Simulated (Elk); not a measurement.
# BaF2 (Fm-3m): refractive index against wavelength

The refractive index of BaF2 (Fm-3m) below the direct gap (6.96 eV on the mesh) is read from one computed spectrum, n = √(Re ε).

Cell: a, b, c = 4.384, 4.384, 4.384 Å (primitive vectors), 3 atoms.

Method: Elk 11.2.3 (patched build), PBE, independent particles, k-mesh 9×9×9, Lorentzian half width 0.1 eV.

Launch of the response step: `OMP_NUM_THREADS=4 elk`. The run took 16 s, its band step included, on 4 threads of Arm Neoverse V2, on a shared host.

| wavelength (nm) | photon energy E (eV) | n |
| --- | --- | --- |
| 532 | 2.331 | 1.5918 |
| 450 | 2.755 | 1.5991 |
| 405 | 3.061 | 1.6053 |
| 365 | 3.397 | 1.6132 |
| 308 | 4.025 | 1.6313 |
| 266 | 4.661 | 1.6553 |
| 248 | 4.999 | ? |

In the single-oscillator model n² − 1 = E₀E_d/(E₀² − E²), so 1/(n² − 1) = E₀/E_d − E²/(E₀E_d) is linear in E².

Working, on the rows shown:

| x = E² (eV²) | y = 1/(n² − 1) |
| --- | --- |
| 5.43137 | 0.651964 |
| 7.59115 | 0.642211 |
| 9.37179 | 0.63412 |
| 11.5384 | 0.624058 |
| 16.2043 | 0.601996 |
| 21.7255 | 0.574707 |

Means: x̄ = 11.977, ȳ = 0.62151. Σ(x − x̄)(y − ȳ) = -0.8629, Σ(x − x̄)² = 182. Slope = -0.8629 / 182 = -0.004742; intercept = ȳ − slope · x̄ = 0.6783. Turned back into n, the line misses the rows shown by at most 0.00053.

Task: What does the fit predict for the withheld row, and how well does it do?

Result: At x = 24.994 the line gives y = 0.55979, that is 1.6693. The run gave 1.6710, so the extrapolation is off by 0.0017, 2 % of the range in the table.

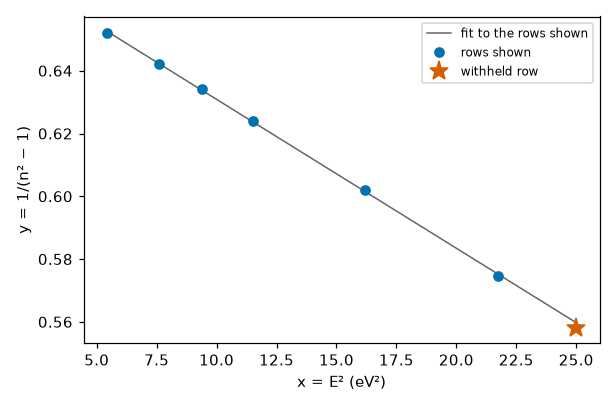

Refitted with all rows, the slope is -0.004804 and the intercept 0.6789. These give E₀ = √(intercept/−slope) = 11.89 eV and E_d = E₀/intercept = 17.5 eV; E₀ is 1.7 times the direct gap. The electronic limit at long wavelengths, without lattice vibrations, is n = √(1 + 1/intercept) = 1.573. Excitons are left out and so are local fields; PBE gaps are as a rule too small. The values come from a sum over the points of one k-mesh and carry its error, which grows as the direct gap shrinks. Spin-orbit coupling is left out.
